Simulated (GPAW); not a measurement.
# What local fields do to SiC

Moissanite 3C (SiC), cubic, space group F4̄3m (No. 216); a = 4.337 Å. The response was computed with LDA in GPAW, with local fields in the random-phase approximation (RPA), on a mesh of 20 × 20 × 20 k-points, with Lorentzian lines of 0.20 eV full width, widened afterwards by a Gaussian of 0.30 eV to dampen the ripples of the k-mesh.

The dashed curve comes from the same bands and matrix elements, but takes the inner field as uniform.

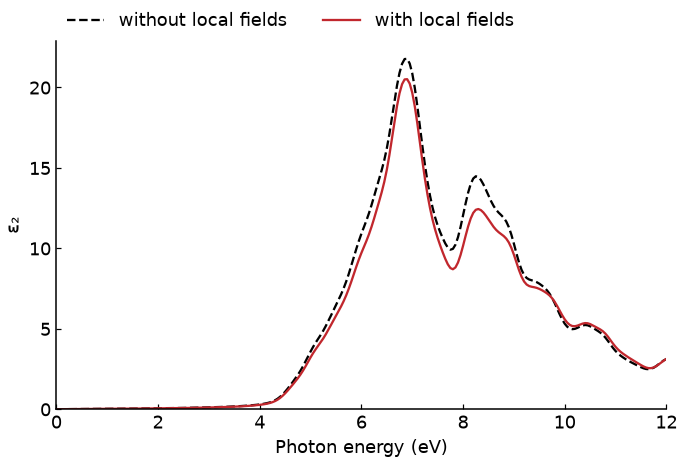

Local fields take the electrons' dielectric constant ε∞ from 7.16 to 6.78, a change of −5.3 %. Over the range shown they shrink the area under ε₂ by 7 %. The tallest peak of ε₂ stays near 6.9 eV while its height goes from 21.8 to 20.5.

Weak waves in the curves can still stem from the k-mesh. The attraction between electron and hole is left out; it would move strength to lower energies. The smallest gap of all, 1.30 eV on the mesh, is indirect; the weak absorption that sets in there needs phonons and is missing here. LDA as a rule gives too small gaps, so direct absorption probably starts at a higher energy in the real crystal.

Wall times in the study that this comes from, which may hold more runs than are used here (GPAW, LDA, SiC, 2 atoms, cutoff 450 eV), all on 1 thread of Arm Neoverse V2, shared host:

| run | k-mesh | local-field cutoff | wall time |
| --- | --- | --- | --- |
| SCF | 9×9×9 | – | 2.5 s |
| states at fixed density | 20×20×20 | – | 25 s |
| dielectric function | 20×20×20 | 60 eV | 4.4 s |

Each time is that of one step. Some steps read the files of earlier runs, which need not all be listed here.
